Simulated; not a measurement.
**Single-point calculation, with input and output: Ta$_{8}$SeO$_{19}$ (part 1 of 2)**

The run: single-point calculation of Ta$_{8}$SeO$_{19}$ (defect cell, 28 atoms in the cell). Method and program: DFT, PBEsol, plane waves, PAW, Ueff = 6 eV on Ta d, no spin polarisation.

The structure derives from a Materials Project entry. Figures and captions count atoms from 1; the log counts them from 0 in places.

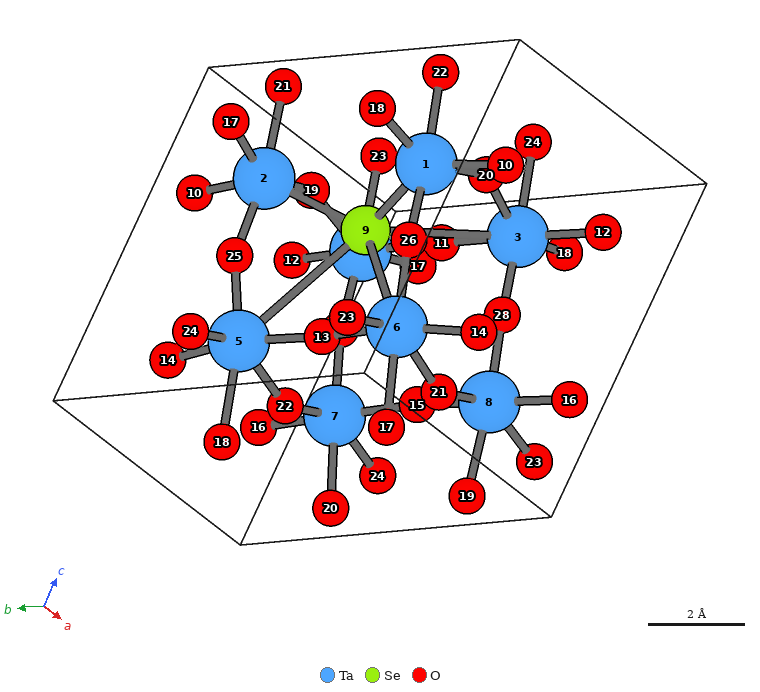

*The structure as given in the input (ball-and-stick view of the cell of the calculation, seen at an oblique angle; bonded neighbours outside the cell are drawn too; atoms are numbered from 1 in the order of the input). An atom can appear more than once, as a periodic image.*

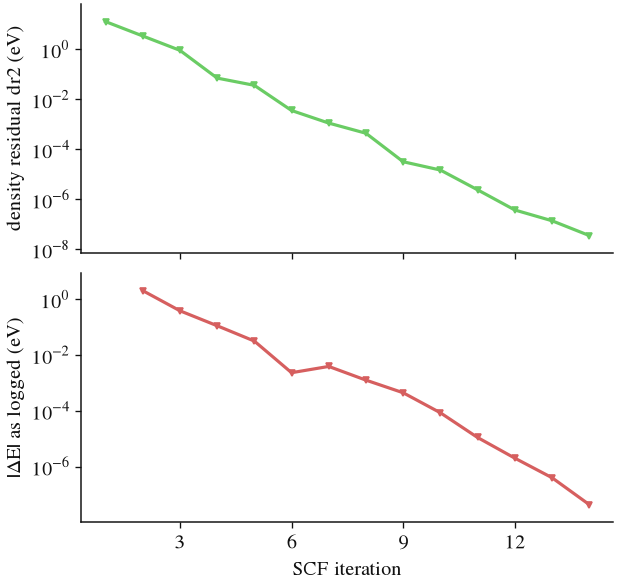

*Convergence of the self-consistent field: density residual dr2 and size of the energy change against the SCF iteration.*

The residual falls at every step.

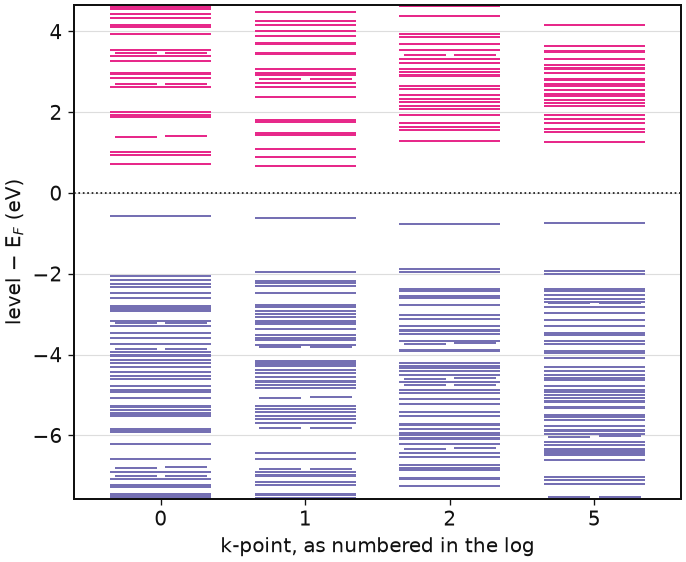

*Kohn–Sham levels near the Fermi level (dotted) at the few k-points that the log prints; levels within 0.02 eV of each other stand side by side.*

Among these points the highest filled and lowest empty levels are 1.23 eV apart; the gap on the full mesh, 1.14 eV, has an edge at a point that isn't printed.

The input that produced these results follows, with the program's output.

The input
```yaml
crystal:
  lattice:
    - [7.6787604984, 0.0, -0.0547782483]
    - [0.0, 7.7196492013, 0.0]
    - [-1.8645332644, -3.8598246007, 6.5173206419]
  atoms:
    - { symbol: Ta, position: [0.314379193, 0.3871034837, 0.7954698432] }
    - { symbol: Ta, position: [0.314379193, 0.9083663595, 0.7954698432] }
    - { symbol: Ta, position: [0.8168919012, 0.3949364252, 0.7952420964] }
    - { symbol: Ta, position: [0.8168919012, 0.9003056712, 0.7952420964] }
    - { symbol: Ta, position: [0.1674710649, 0.6138074643, 0.2198991086] }
    - { symbol: Ta, position: [0.1674710649, 0.1060916443, 0.2198991086] }
    - { symbol: Ta, position: [0.6708191052, 0.6047964277, 0.2121753603] }
    - { symbol: Ta, position: [0.6708191052, 0.1073789326, 0.2121753603] }
    - { symbol: Se, position: [0.4231950051, 0.5799675311, 0.6599350623] }
    - { symbol: O, position: [0.3406644565, 0.1412508807, 0.7825017614] }
    - { symbol: O, position: [0.8292836258, 0.6517674895, 0.803534979] }
    - { symbol: O, position: [0.8618080891, 0.1537262632, 0.8074525264] }
    - { symbol: O, position: [0.1910294515, 0.3610085326, 0.2220170651] }
    - { symbol: O, position: [0.197344388, 0.8473681799, 0.1947363597] }
    - { symbol: O, position: [0.6990599842, 0.3692192936, 0.2384385872] }
    - { symbol: O, position: [0.6822397903, 0.8514283927, 0.2028567854] }
    - { symbol: O, position: [0.0950147492, 0.9214813431, 0.8721073359] }
    - { symbol: O, position: [0.0950147492, 0.4506259927, 0.8721073359] }
    - { symbol: O, position: [0.6011338182, 0.9754376473, 0.8891212809] }
    - { symbol: O, position: [0.6011338182, 0.4136836337, 0.8891212809] }
    - { symbol: O, position: [0.4042971346, 0.0642858558, 0.1229396503] }
    - { symbol: O, position: [0.4042971346, 0.5586537945, 0.1229396503] }
    - { symbol: O, position: [0.9068811327, 0.0639263867, 0.1317750704] }
    - { symbol: O, position: [0.9068811327, 0.5678486837, 0.1317750704] }
    - { symbol: O, position: [0.1893332941, 0.7796317572, 0.499007309] }
    - { symbol: O, position: [0.1893332941, 0.2193755518, 0.499007309] }
    - { symbol: O, position: [0.7214662117, 0.7632562221, 0.5065263818] }
    - { symbol: O, position: [0.7214662117, 0.2432701597, 0.5065263818] }
  host:
    lattice:
      - [3.8393802492, 0.0, -0.0273891241]
      - [0.0, 3.8598246007, 0.0]
      - [-1.8645332644, 0.0, 6.5173206419]
    atoms:
      - { symbol: Ta, position: [0.646365683, 0.0, 0.792154734] }
      - { symbol: Ta, position: [0.353634317, 0.0, 0.207845266] }
      - { symbol: O, position: [0.6505452015, 0.5, 0.7990690548] }
      - { symbol: O, position: [0.3494547985, 0.5, 0.2009309452] }
      - { symbol: O, position: [0.1855020149, 0.0, 0.8702948228] }
      - { symbol: O, position: [0.8144979851, 0.0, 0.1297051772] }
      - { symbol: O, position: [0.5, 0.0, 0.5] }
basis:
  ecutwfc: 420
  xc_grid: 2
kpoints:
  mp_grid: { grid: [2, 2, 2], shift: [0.0, 0.0, 0.0] }
hamiltonian:
  xc: pbesol
  hubbard: { sites: [{ species: Ta, l: d, u_eff: 6.0 }], double_counting: amf }
scf:
  occupations: { method: gaussian, width: 0.01 }
  eigensolver: { kind: davidson }
output:
  forces: true
  eigenvalues: true
```

Command:
```bash
dft run input.yaml --threads 4 --pin off --max-ram 10240MiB --backend cpu --events-out ev --progress --plain --runs-dir out
```

Output
```
Ta: projections on atomic orbitals take those of the free atom [Kr 4d10 4f14] 5s2 5p6 5d3 6s2, of charge +0.00 (hamiltonian.pseudopotentials.projection_atoms); the dataset's partial waves leave at most 6.0e-5 of an orbital's norm unspanned inside its sphere
Se: projections on atomic orbitals take those of the free atom [Ar] 3d10 4s2 4p4, of charge +0.00 (hamiltonian.pseudopotentials.projection_atoms); the dataset's partial waves leave at most 2.3e-6 of an orbital's norm unspanned inside its sphere
O: projections on atomic orbitals take those of the free atom [He] 2s2 2p4, of charge +0.00 (hamiltonian.pseudopotentials.projection_atoms); the dataset's partial waves leave at most 1.9e-8 of an orbital's norm unspanned inside its sphere
Engine: dft, aarch64-unknown-linux-gnu
Pseudopotentials: kind: paw
Pseudopotential: Ta, paw, valence charge 13, recommended cutoff 420 eV (normal), Ta.paw
Pseudopotential: Se, paw, valence charge 16, recommended cutoff 420 eV (normal), Se.paw
Pseudopotential: O, paw, valence charge 6, recommended cutoff 420 eV (normal), O.paw
Functional definition: PBEsol
  exchange = pbesol_x
  correlation = pbesol_c
davidson cushion auto → off  (block headroom 28 ≥ Hubbard manifold empty extent 28; pin scf.eigensolver.cushion to override)
Crystal: 28 atoms, lattice volume = 385.541 Å³
Basis set: ecut = 420 eV, 7521 PW (Γ), exchange–correlation on 108×108×108 points (8 copies of the dense FFT grid, shifted against one another)
Bands: 145, of which v1, the nominal top of the filled ones, is band 117 counted from 1 (116 counted from 0)
Symmetry: 2 space group operations
Space group: Cm (ITA 8), of the structure as read, at distance tolerance 7.3e-5 Å
k-points: 6 of 8
Non-local potential: Ta, projectors of the file, l = 0: 3, l = 1: 2, l = 2: 2, l = 3: 1
Non-local potential: Se, projectors of the file, l = 0: 2, l = 1: 2, l = 2: 3, l = 3: 1
Non-local potential: O, projectors of the file, l = 0: 2, l = 1: 2, l = 2: 1
PAW form: soft (Blöchl's): semilocal exchange-correlation on the pseudo side does not see the compensation charge
PAW frozen core: Ta, regenerated for the run's functional, and the local potential with it (the file was generated under x = pbe(κ = 0.804, μ = 0.2195149727645171), c = pbe(β = 0.06672455060314922))
PAW frozen core: Se, regenerated for the run's functional, and the local potential with it (the file was generated under x = pbe(κ = 0.804, μ = 0.2195149727645171), c = pbe(β = 0.06672455060314922))
PAW frozen core: O, regenerated for the run's functional, and the local potential with it (the file was generated under x = pbe(κ = 0.804, μ = 0.2195149727645171), c = pbe(β = 0.06672455060314922))
PAW one-centre angular grid: Ta, 590 points (default); XC on 64 Gauss nodes
PAW one-centre angular grid: Se, 590 points (default); XC on 64 Gauss nodes
PAW one-centre angular grid: O, 110 points (default); XC on 64 Gauss nodes
Initial density: superposition of atomic densities (chi_scale 0.1, normalization cell, long waves of neutral atoms under a Hubbard term (reshape's long-wave potential 0.19 eV rms, cloud 2.36 Å wide))
Initial wavefunctions: pseudopotential atomic-orbital guess
Functional: x = pbesol(κ = 0.804, μ = 0.12345679012345678), c = pbesol(β = 0.046)
iter 1 solved again at ethr=5.51e-3 eV; its pass at ethr=1.00e-1 eV (dr2=1.29e1 eV) is discarded
SCF iter   1: F=—  HF=-94561.947934 eV  |F-HF|=—  |Δ(HF+E_count)|=         —  Δρ=6.04e-2  dr2=1.29e1  ethr=5.51e-3  ⟨swp⟩=3.0  Hψ=4363  notcnv=0
preconditioner: auto → Resta (q_TF=auto, 2.510 Å⁻¹)  ε∞=5.4  [insulator: Δε(μ)=1.592 eV  Ē_g=11.444 eV  σ=0.010 eV  W_gap=1.00  n_scr=98 (ndim 8)  ℏωp=23.9 eV  f_vac=0.059  D(μ)=0.00/eV (n_scr^D=0)  ε∞_Penn≈5.4]
SCF iter   2: F=—  HF=-94559.884598 eV  |F-HF|=—  |Δ(HF+E_count)|=    2.06e0  Δρ=3.45e-2  dr2=3.43e0  ethr=5.49e-3  ⟨swp⟩=3.2  Hψ=1821  notcnv=0  defer=1
SCF iter   3: F=—  HF=-94559.495621 eV  |F-HF|=—  |Δ(HF+E_count)|=   3.89e-1  Δρ=1.38e-2  dr2=9.14e-1  ethr=1.47e-3  ⟨swp⟩=6.7  Hψ=1996  notcnv=0  defer=10
iter 4 solved again at ethr=2.95e-5 eV; its pass at ethr=3.90e-4 eV (dr2=6.90e-2 eV) is discarded
SCF iter   4: F=—  HF=-94559.382749 eV  |F-HF|=—  |Δ(HF+E_count)|=   1.13e-1  Δρ=3.98e-3  dr2=7.11e-2  ethr=2.95e-5  ⟨swp⟩=4.8  Hψ=4175  notcnv=0  defer=16
SCF iter   5: F=—  HF=-94559.414574 eV  |F-HF|=—  |Δ(HF+E_count)|=   3.18e-2  Δρ=3.08e-3  dr2=3.65e-2  ethr=2.95e-5  ⟨swp⟩=6.2  Hψ=2331  notcnv=0  defer=5
SCF iter   6: F=—  HF=-94559.416905 eV  |F-HF|=—  |Δ(HF+E_count)|=   2.33e-3  Δρ=8.63e-4  dr2=3.60e-3  ethr=1.56e-5  ⟨swp⟩=6.8  Hψ=2274  notcnv=0  defer=7
SCF iter   7: F=—  HF=-94559.420812 eV  |F-HF|=—  |Δ(HF+E_count)|=   3.91e-3  Δρ=4.81e-4  dr2=1.13e-3  ethr=1.54e-6  ⟨swp⟩=5.8  Hψ=2257  notcnv=0  defer=13
SCF iter   8: F=—  HF=-94559.422069 eV  |F-HF|=—  |Δ(HF+E_count)|=   1.26e-3  Δρ=3.46e-4  dr2=4.43e-4  ethr=4.84e-7  ⟨swp⟩=5.7  Hψ=2209  notcnv=0  defer=4
SCF iter   9: F=—  HF=-94559.421625 eV  |F-HF|=—  |Δ(HF+E_count)|=   4.44e-4  Δρ=8.03e-5  dr2=3.22e-5  ethr=1.89e-7  ⟨swp⟩=4.2  Hψ=1939  notcnv=0  defer=3
SCF iter  10: F=—  HF=-94559.421710 eV  |F-HF|=—  |Δ(HF+E_count)|=   8.50e-5  Δρ=6.00e-5  dr2=1.50e-5  ethr=1.37e-8  ⟨swp⟩=4.5  Hψ=2068  notcnv=0  defer=3
SCF iter  11: F=—  HF=-94559.421721 eV  |F-HF|=—  |Δ(HF+E_count)|=   1.10e-5  Δρ=2.30e-5  dr2=2.43e-6  ethr=6.41e-9  ⟨swp⟩=4.3  Hψ=1996  notcnv=0  defer=3
SCF iter  12: F=—  HF=-94559.421723 eV  |F-HF|=—  |Δ(HF+E_count)|=   2.00e-6  Δρ=8.67e-6  dr2=3.80e-7  ethr=1.04e-9  ⟨swp⟩=3.5  Hψ=1934  notcnv=0  defer=2
SCF iter  13: F=—  HF=-94559.421723 eV  |F-HF|=—  |Δ(HF+E_count)|=   3.97e-7  Δρ=5.71e-6  dr2=1.41e-7  ethr=1.62e-10  ⟨swp⟩=3.8  Hψ=2016  notcnv=0  defer=2
SCF iter  14: F=-94559.421724 eV  HF=-94559.421724 eV  |F-HF|=1.37e-8  |Δ(HF+E_count)|=   4.31e-8  Δρ=2.97e-6  dr2=3.62e-8  ethr=6.01e-11  ⟨swp⟩=4.0  Hψ=1961  notcnv=0  defer=2
SCF 1 converged in 14 iterations: F = -94559.421724 eV  dr2 = 3.62e-8
  Residual-converged pass: ⟨swp⟩=3.0  Hψ=1916  notcnv=0  max |occ|·‖R‖ = 4.2e-6 eV (tolerance 6.7e-6 eV)  dr2=3.81e-8  dr2_onsite=2.51e-9  max |Δocc| = 0.0e0
  greatest PAW one-centre occupation: 1.000 electrons in one spin orbital (limit 2), on the Se atom at site 8 (counted from 0), in its partial waves of l = 2
SCF converged after 14 iterations
Free energy (F): -94559.421724 eV
Harris-Foulkes:  -94559.421724 eV  (|F-HF|=1.37e-8)
Internal energy: -94559.421724 eV  (E = F + TS)
E sigma→0 (E₀):  -94559.421724 eV
Fermi energy:    9.570331 eV
```

The run behind this (28 atoms in its input) took 19 s (wall time) on 4 threads of Arm Neoverse V1, with a peak memory of 1.7 GiB. The machine was shared, and the program was a development build.
